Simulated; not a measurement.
**Si₁₆C₁₆N: geometry relaxation (part 1 of 4)**

System: Si₁₆C₁₆N (slab, 33 atoms in the cell).
Method: DFT PBE, scalar-relativistic, plane waves, PAW, PAW set soft_1, spin-polarised.

The structure derives from an entry of the Crystallography Open Database. The input holds or restrains some coordinates. Forces given for the steps count only the free coordinates. Figures and captions count atoms from 1; the log counts them from 0 in places.

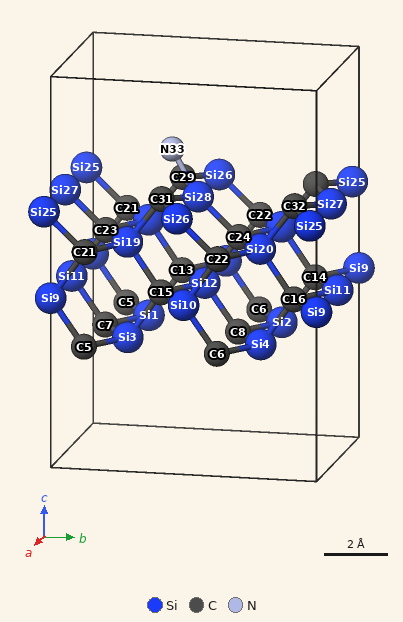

Figure 1. The starting structure (ball-and-stick view of the cell of the calculation, with the vacuum cut short, seen slightly off an axis; atoms are numbered from 1 in the order of the input). An atom can appear more than once, as a periodic image.

The input:
```yaml
crystal:
  lattice:
    - [6.1934779671, 0.0, 0.0]
    - [0.0, 8.7589005393, 0.0]
    - [0.0, 0.0, 20.1332068073]
  atoms:
    - { symbol: Si, position: [0.25, 0.25, 0.1986767453] }
    - { symbol: Si, position: [0.25, 0.75, 0.1986767453] }
    - { symbol: Si, position: [0.75, 0.25, 0.1986767453] }
    - { symbol: Si, position: [0.75, 0.75, 0.1986767453] }
    - { symbol: C, position: [0.0, 0.125, 0.1986767453] }
    - { symbol: C, position: [0.0, 0.625, 0.1986767453] }
    - { symbol: C, position: [0.5, 0.125, 0.1986767453] }
    - { symbol: C, position: [0.5, 0.625, 0.1986767453] }
    - { symbol: Si, position: [0.0, 0.0, 0.275582998] }
    - { symbol: Si, position: [0.0, 0.5, 0.275582998] }
    - { symbol: Si, position: [0.5, 0.0, 0.275582998] }
    - { symbol: Si, position: [0.5, 0.5, 0.275582998] }
    - { symbol: C, position: [0.25, 0.375, 0.275582998] }
    - { symbol: C, position: [0.25, 0.875, 0.275582998] }
    - { symbol: C, position: [0.75, 0.375, 0.275582998] }
    - { symbol: C, position: [0.75, 0.875, 0.275582998] }
    - { symbol: Si, position: [0.25, 0.2485700023, 0.3554907354] }
    - { symbol: Si, position: [0.25, 0.7485700023, 0.3554907354] }
    - { symbol: Si, position: [0.75, 0.2485700023, 0.3554907354] }
    - { symbol: Si, position: [0.75, 0.7485700023, 0.3554907354] }
    - { symbol: C, position: [0.0, 0.1279711938, 0.3541649035] }
    - { symbol: C, position: [0.0, 0.6279711938, 0.3541649035] }
    - { symbol: C, position: [0.5, 0.1279711938, 0.3541649035] }
    - { symbol: C, position: [0.5, 0.6279711938, 0.3541649035] }
    - { symbol: Si, position: [0.0, 0.9749451852, 0.4168952497] }
    - { symbol: Si, position: [0.0, 0.4749451852, 0.4168952497] }
    - { symbol: Si, position: [0.5, 0.9749451852, 0.4168952497] }
    - { symbol: Si, position: [0.5, 0.4749451852, 0.4168952497] }
    - { symbol: C, position: [0.25, 0.3773689723, 0.4288043574] }
    - { symbol: C, position: [0.25, 0.8773689723, 0.4288043574] }
    - { symbol: C, position: [0.75, 0.3773689723, 0.4288043574] }
    - { symbol: C, position: [0.75, 0.8773689723, 0.4288043574] }
    - { symbol: "N", position: [0.5, 0.3773689723, 0.4929304115], spin: 3.0 }
basis:
  ecutwfc: 420
kpoints:
  mp_grid: { grid: [5, 3, 1] }
hamiltonian:
  xc: pbe
  pseudopotentials: { kind: paw, paw: { folder: soft_1 } }
scf:
  occupations: { method: gaussian, width: 0.05 }
output:
  forces: true
  eigenvalues: true
  populations: true
magnetization:
  spin_polarized: true
relax:
  adjacent_minimum: "off"
  f_tol: 0.025
  max_steps: 16
  constraints:
    - { sites: [0, 1, 2, 3, 4, 5, 6, 7, 8, 9, 10, 11, 12, 13, 14, 15, 16, 17, 18, 19, 20, 21, 22, 23, 24, 25, 26, 27, 28, 29, 30, 31] }
    - { sites: [32], fix: xy }
efield:
  axis: 3
  dipole_correction: true
  ramp_width: 0.04
```

Launched with:
```bash
dft run input.yaml --threads 4 --pin off --max-ram 12288MiB --backend cpu --events-out ev --progress --plain --runs-dir out
```

Output:
```
Engine: dft, aarch64-unknown-linux-gnu
Pseudopotentials: kind: paw
Pseudopotential: Si, paw, valence charge 4, recommended cutoff 420 eV (normal), [file]
Pseudopotential: C, paw, valence charge 4, recommended cutoff 420 eV (normal), [file]
Pseudopotential: N, paw, valence charge 5, recommended cutoff 420 eV (normal), [file]
Functional definition: PBE
  parameter kappa = 0.804
  parameter beta = 0.06672455060314922
  exchange = pbe_x(kappa = kappa, mu = beta*pi^2/3)
  correlation = pbe_c(beta = beta)
Crystal: 33 atoms, lattice volume = 1092.187 Å³
Basis set: ecut = 420 eV, 21339 PW (Γ), exchange–correlation on 90×120×270 points (8 copies of the dense FFT grid, shifted against one another)
Bands: 101, of which v1, the nominal top of the filled ones, is band 67 counted from 1 (66 counted from 0)
Symmetry: 2 space group operations
k-points: 6 of 15 (time reversal used)
Non-local potential: Si, projectors of the file, l = 0: 2, l = 1: 2, l = 2: 1
Non-local potential: C, projectors of the file, l = 0: 2, l = 1: 2, l = 2: 1
Non-local potential: N, projectors of the file, l = 0: 2, l = 1: 2, l = 2: 1
PAW form: soft (Blöchl's): semilocal exchange-correlation on the pseudo side does not see the compensation charge
PAW one-centre angular grid: Si, 110 points (default); XC on 64 Gauss nodes
PAW one-centre angular grid: C, 110 points (default); XC on 64 Gauss nodes
PAW one-centre angular grid: N, 110 points (default); XC on 64 Gauss nodes
Initial density: superposition of atomic densities (neutral atoms: chi_scale 0, normalization atom)
Starting moments: Σ|m| = 3 μB on 1 of 33 sites
Initial wavefunctions: pseudopotential atomic-orbital guess
Functional: x = pbe(κ = 0.804, μ = 0.2195149727645171), c = pbe(β = 0.06672455060314922)
SCF iter   1: F=—  HF=-14586.395456 eV  |F-HF|=—  |Δ(HF+E_count)|=         —  Δρ=4.60e-2 (↑4.49e-2 ↓4.60e-2)  dr2=1.22e2  dr2_m=1.71e0  M=1.000 μB ∫|m|=1.539 μB  β_m=0.30  ethr=3.10e-3  p=-0.000 e·Å  D=-1.42e-7 V/Å  ΔV_dip=0.00 eV  dr2_dipole=4.15e-1  V_vac-E_F(+/−)=8.09/8.09 eV  ⟨swp⟩=8.4  Hψ=7442  notcnv=0  defer=163
efield: sawtooth ramp at fractional position 0.8258 (placed from the atoms, in the widest stretch of the axis that holds none; the zero of the levels goes with the place), width 0.0400; the density the first Hamiltonian is built on has a dipole p = -0.000 e·Å; the dipole correction subtracts the counter field D = -1.42e-7 V/Å, which shifts the + side's vacuum level by +0.00 eV against the − side's; the planar-averaged density in the ramp window peaks in size at 2.0e-7 e/Å³
preconditioner: auto → Resta (q_TF=auto, 1.921 Å⁻¹)  ε∞=2.2  [insulator: Δε(μ)=0.271 eV  Ē_g=11.738 eV  σ=0.050 eV  W_gap=1.00  n_scr=130 (ndim 8)  ℏωp=13.0 eV  f_vac=0.561  D(μ)=0.00/eV (n_scr^D=0)  ε∞_Penn≈2.2  vacuum switching on, ρ_ref=1.0e-2 e/Å³]
spin=Collinear: Resta preconditioning applied to the charge; magnetization (m = ρ↑ − ρ↓) channel mixes plain (no charge-response kernel on spin).
SCF iter   2: F=—  HF=-14557.117149 eV  |F-HF|=—  |Δ(HF+E_count)|=    2.93e1  Δρ=2.23e-2 (↑2.00e-2 ↓2.23e-2)  dr2=2.00e1  dr2_m=1.04e0  M=1.000 μB ∫|m|=1.475 μB  β_m=0.30  ethr=3.10e-3  p=-0.336 e·Å  D=-5.57e-2 V/Å  ΔV_dip=1.12 eV  dr2_dipole=1.17e-2  V_vac-E_F(+/−)=7.02/5.90 eV  ⟨swp⟩=5.4  Hψ=3073  notcnv=0  defer=342  κ⁻¹=1.0e0(r=1)
SCF iter   3: F=—  HF=-14552.707250 eV  |F-HF|=—  |Δ(HF+E_count)|=    4.41e0  Δρ=1.29e-2 (↑1.29e-2 ↓1.19e-2)  dr2=2.81e0  dr2_m=7.59e-1  M=0.713 μB ∫|m|=1.423 μB  β_m=0.30  ethr=3.10e-3  p=-0.283 e·Å  D=-4.68e-2 V/Å  ΔV_dip=0.94 eV  dr2_dipole=2.65e-1  V_vac-E_F(+/−)=5.98/5.04 eV  ⟨swp⟩=3.6  Hψ=2166  notcnv=0  defer=343  κ⁻¹=2.4e-2(r=2)
SCF iter   4: F=—  HF=-14552.919152 eV  |F-HF|=—  |Δ(HF+E_count)|=   2.12e-1  Δρ=1.01e-2 (↑7.08e-3 ↓1.01e-2)  dr2=4.22e0  dr2_m=4.29e-1  M=0.980 μB ∫|m|=1.325 μB  β_m=0.30  ethr=2.11e-3  p=0.067 e·Å  D=1.10e-2 V/Å  ΔV_dip=-0.22 eV  dr2_dipole=1.35e0  V_vac-E_F(+/−)=5.34/5.56 eV  ⟨swp⟩=4.7  Hψ=1705  notcnv=0  defer=325  κ⁻¹=2.3e-2(r=3)
SCF iter   5: F=—  HF=-14552.723693 eV  |F-HF|=—  |Δ(HF+E_count)|=   1.95e-1  Δρ=6.84e-3 (↑6.17e-3 ↓6.84e-3)  dr2=8.06e-1  dr2_m=2.57e-1  M=0.991 μB ∫|m|=1.290 μB  β_m=0.30  ethr=2.11e-3  p=-0.114 e·Å  D=-1.90e-2 V/Å  ΔV_dip=0.38 eV  dr2_dipole=9.20e-2  V_vac-E_F(+/−)=5.53/5.14 eV  ⟨swp⟩=2.8  Hψ=1273  notcnv=0  defer=321  κ⁻¹=5.9e-3(r=4)
SCF iter   6: F=—  HF=-14552.733444 eV  |F-HF|=—  |Δ(HF+E_count)|=   9.75e-3  Δρ=4.63e-3 (↑4.58e-3 ↓4.63e-3)  dr2=1.65e-1  dr2_m=1.76e-1  M=0.898 μB ∫|m|=1.202 μB  β_m=0.30  ethr=6.06e-4  p=-0.128 e·Å  D=-2.12e-2 V/Å  ΔV_dip=0.43 eV  dr2_dipole=3.14e-2  V_vac-E_F(+/−)=5.40/4.97 eV  ⟨swp⟩=2.0  Hψ=1210  notcnv=0  defer=328  κ⁻¹=1.5e-3(r=5)
SCF iter   7: F=—  HF=-14552.786348 eV  |F-HF|=—  |Δ(HF+E_count)|=   5.29e-2  Δρ=3.86e-3 (↑3.86e-3 ↓3.44e-3)  dr2=3.94e-2  dr2_m=1.28e-1  M=0.787 μB ∫|m|=1.105 μB  β_m=0.94  ethr=1.24e-4  p=-0.173 e·Å  D=-2.87e-2 V/Å  ΔV_dip=0.58 eV  dr2_dipole=9.30e-3  V_vac-E_F(+/−)=5.39/4.82 eV  ⟨swp⟩=2.2  Hψ=1687  notcnv=0  defer=329
Mixer restart at iter 7: flushing history
spin-set hold released at iteration 7 (site moments contracting): the magnetisation degrees of freedom join the quasi-Newton model from the next iteration; the mixer history was flushed
SCF iter   8: F=—  HF=-14552.873976 eV  |F-HF|=—  |Δ(HF+E_count)|=   8.76e-2  Δρ=2.20e-3 (↑1.34e-3 ↓2.20e-3)  dr2=1.12e-1  dr2_m=2.71e-2  M=0.622 μB ∫|m|=0.900 μB  β_m=1.06  ethr=2.96e-5  p=-0.126 e·Å  D=-2.09e-2 V/Å  ΔV_dip=0.42 eV  dr2_dipole=4.15e-2  V_vac-E_F(+/−)=5.33/4.91 eV  ⟨swp⟩=2.6  Hψ=1959  notcnv=0  defer=329  κ⁻¹=1.0e0(r=1)
density mixer auto → broyden: no gap read (density of states about μ 0.66 of a free-electron gas's, 130 screened modes)
SCF iter   9: F=—  HF=-14552.885135 eV  |F-HF|=—  |Δ(HF+E_count)|=   1.12e-2  Δρ=1.76e-3 (↑1.76e-3 ↓1.18e-3)  dr2=5.72e-2  dr2_m=1.73e-2  M=0.511 μB ∫|m|=0.805 μB  β_m=1.20  ethr=2.96e-5  p=-0.176 e·Å  D=-2.92e-2 V/Å  ΔV_dip=0.59 eV  dr2_dipole=1.70e-2  V_vac-E_F(+/−)=5.40/4.81 eV  ⟨swp⟩=1.7  Hψ=1583  notcnv=0  defer=329  κ⁻¹=4.8e-2(r=2)
SCF iter  10: F=—  HF=-14552.909095 eV  |F-HF|=—  |Δ(HF+E_count)|=   2.40e-2  Δρ=9.92e-4 (↑6.22e-4 ↓9.92e-4)  dr2=2.16e-2  dr2_m=3.84e-3  M=0.340 μB ∫|m|=0.569 μB  β_m=1.20  ethr=2.96e-5  p=-0.158 e·Å  D=-2.62e-2 V/Å  ΔV_dip=0.53 eV  dr2_dipole=5.57e-3  V_vac-E_F(+/−)=5.41/4.88 eV  ⟨swp⟩=2.2  Hψ=2002  notcnv=0  defer=329  κ⁻¹=9.4e-3(r=3)
SCF iter  11: F=—  HF=-14552.920822 eV  |F-HF|=—  |Δ(HF+E_count)|=   1.17e-2  Δρ=5.17e-4 (↑3.62e-4 ↓5.17e-4)  dr2=1.14e-2  dr2_m=4.19e-4  M=0.326 μB ∫|m|=0.470 μB  β_m=0.63  ethr=1.62e-5  p=-0.170 e·Å  D=-2.81e-2 V/Å  ΔV_dip=0.57 eV  dr2_dipole=2.94e-3  V_vac-E_F(+/−)=5.46/4.89 eV  ⟨swp⟩=2.1  Hψ=1706  notcnv=0  defer=329  κ⁻¹=2.6e-3(r=4)
SCF iter  12: F=—  HF=-14552.932360 eV  |F-HF|=—  |Δ(HF+E_count)|=   1.15e-2  Δρ=2.37e-4 (↑2.37e-4 ↓2.20e-4)  dr2=9.13e-4  dr2_m=1.88e-4  M=0.332 μB ∫|m|=0.427 μB  β_m=1.20  ethr=8.55e-6  p=-0.182 e·Å  D=-3.01e-2 V/Å  ΔV_dip=0.61 eV  dr2_dipole=1.43e-6  V_vac-E_F(+/−)=5.48/4.88 eV  ⟨swp⟩=2.0  Hψ=1789  notcnv=0  defer=329  κ⁻¹=4.4e-4(r=5)
SCF iter  13: F=—  HF=-14552.938770 eV  |F-HF|=—  |Δ(HF+E_count)|=   6.41e-3  Δρ=8.09e-5 (↑8.09e-5 ↓8.03e-5)  dr2=2.28e-4  dr2_m=3.31e-5  M=0.324 μB ∫|m|=0.388 μB  β_m=1.20  ethr=6.87e-7  p=-0.185 e·Å  D=-3.06e-2 V/Å  ΔV_dip=0.62 eV  dr2_dipole=2.47e-5  V_vac-E_F(+/−)=5.50/4.88 eV  ⟨swp⟩=3.0  Hψ=2188  notcnv=0  defer=329  κ⁻¹=3.9e-4(r=6)
SCF iter  14: F=—  HF=-14552.940005 eV  |F-HF|=—  |Δ(HF+E_count)|=   1.23e-3  Δρ=3.77e-5 (↑3.57e-5 ↓3.77e-5)  dr2=1.90e-5  dr2_m=7.26e-6  M=0.319 μB ∫|m|=0.375 μB  β_m=1.20  ethr=1.72e-7  p=-0.184 e·Å  D=-3.05e-2 V/Å  ΔV_dip=0.61 eV  dr2_dipole=4.65e-7  V_vac-E_F(+/−)=5.50/4.88 eV  ⟨swp⟩=2.3  Hψ=1779  notcnv=0  defer=329  κ⁻¹=3.0e-5(r=7)
SCF iter  15: F=—  HF=-14552.940180 eV  |F-HF|=—  |Δ(HF+E_count)|=   1.75e-4  Δρ=2.31e-5 (↑2.31e-5 ↓2.27e-5)  dr2=6.71e-6  dr2_m=2.80e-6  M=0.318 μB ∫|m|=0.373 μB  β_m=1.20  ethr=1.17e-8  p=-0.184 e·Å  D=-3.05e-2 V/Å  ΔV_dip=0.61 eV  dr2_dipole=2.15e-7  V_vac-E_F(+/−)=5.49/4.88 eV  ⟨swp⟩=35.2  Hψ=12000  notcnv=0  κ⁻¹=7.3e-6(r=8)
SCF iter  16: F=—  HF=-14552.940258 eV  |F-HF|=—  |Δ(HF+E_count)|=   7.80e-5  Δρ=1.22e-5 (↑1.22e-5 ↓9.80e-6)  dr2=1.83e-6  dr2_m=4.85e-7  M=0.314 μB ∫|m|=0.366 μB  β_m=1.20  ethr=5.05e-9  p=-0.184 e·Å  D=-3.05e-2 V/Å  ΔV_dip=0.61 eV  dr2_dipole=7.89e-8  V_vac-E_F(+/−)=5.49/4.88 eV  ⟨swp⟩=12.2  Hψ=5889  notcnv=0  κ⁻¹=2.3e-6(r=8)
SCF iter  17: F=—  HF=-14552.940275 eV  |F-HF|=—  |Δ(HF+E_count)|=   1.69e-5  Δρ=5.36e-6 (↑5.28e-6 ↓5.36e-6)  dr2=5.51e-7  dr2_m=1.93e-7  M=0.312 μB ∫|m|=0.362 μB  β_m=1.20  ethr=1.38e-9  p=-0.184 e·Å  D=-3.05e-2 V/Å  ΔV_dip=0.61 eV  dr2_dipole=6.50e-8  V_vac-E_F(+/−)=5.49/4.88 eV  ⟨swp⟩=13.6  Hψ=5652  notcnv=0  κ⁻¹=4.3e-6(r=8)
SCF iter  18: F=—  HF=-14552.940277 eV  |F-HF|=—  |Δ(HF+E_count)|=   1.64e-6  Δρ=3.64e-6 (↑3.64e-6 ↓3.50e-6)  dr2=8.17e-8  dr2_m=9.98e-8  M=0.311 μB ∫|m|=0.361 μB  β_m=1.20  ethr=4.14e-10  p=-0.184 e·Å  D=-3.05e-2 V/Å  ΔV_dip=0.61 eV  dr2_dipole=2.17e-10  V_vac-E_F(+/−)=5.49/4.88 eV  ⟨swp⟩=8.3  Hψ=4386  notcnv=0  κ⁻¹=6.6e-6(r=8)
SCF iter  19: F=—  HF=-14552.940277 eV  |F-HF|=—  |Δ(HF+E_count)|=   7.84e-7  Δρ=2.29e-6 (↑2.22e-6 ↓2.29e-6)  dr2=1.93e-8  dr2_m=4.50e-8  M=0.310 μB ∫|m|=0.360 μB  β_m=1.20  ethr=6.14e-11  p=-0.184 e·Å  D=-3.05e-2 V/Å  ΔV_dip=0.61 eV  dr2_dipole=9.24e-10  V_vac-E_F(+/−)=5.49/4.88 eV  ⟨swp⟩=5.3  Hψ=3864  notcnv=0  κ⁻¹=1.6e-6(r=8)
SCF iter  20: F=-14552.940278 eV  HF=-14552.940278 eV  |F-HF|=5.11e-8  |Δ(HF+E_count)|=   5.14e-7  Δρ=1.20e-6 (↑1.10e-6 ↓1.20e-6)  dr2=3.85e-9  dr2_m=1.18e-8  M=0.310 μB ∫|m|=0.359 μB  ethr=1.45e-11  p=-0.184 e·Å  D=-3.05e-2 V/Å  ΔV_dip=0.61 eV  dr2_dipole=8.45e-11  V_vac-E_F(+/−)=5.49/4.88 eV  ⟨swp⟩=5.8  Hψ=4024  notcnv=0
SCF 1 converged in 20 iterations: F = -14552.940278 eV  dr2 = 3.85e-9
  greatest PAW one-centre occupation: 0.849 electrons in one spin orbital (limit 2), on the N atom at site 32 (counted from 0), in its partial waves of l = 0
relax step   1: F+E_penalty+E_count = -14552.94027797 eV  Δ(F+E_penalty+E_count) = +0.000e0 eV  max|allowed force component| = 2.880e-1 eV/Å  Δτ_max = 0.0000 Å  (20 SCF iters, dr2 threshold 1.56e-5 eV, accepted)
Initial density: handed on by an earlier stage of this run
Starting moments: Σ|m| = 3 μB on 1 of 33 sites; this step starts from the density that it was given
Initial wavefunctions: those handed on with the density
iter 1 solved again at ethr=1.05e-6 eV; its pass at ethr=3.10e-3 eV (dr2=1.39e-3 eV) is discarded
```

Time and hardware: the PBE relaxation behind this (33 atoms in its input) took 4.6 min of wall time on 4 threads of Arm Neoverse V1, with a peak memory of 2.9 GiB. The host was shared, and the program was a development build.
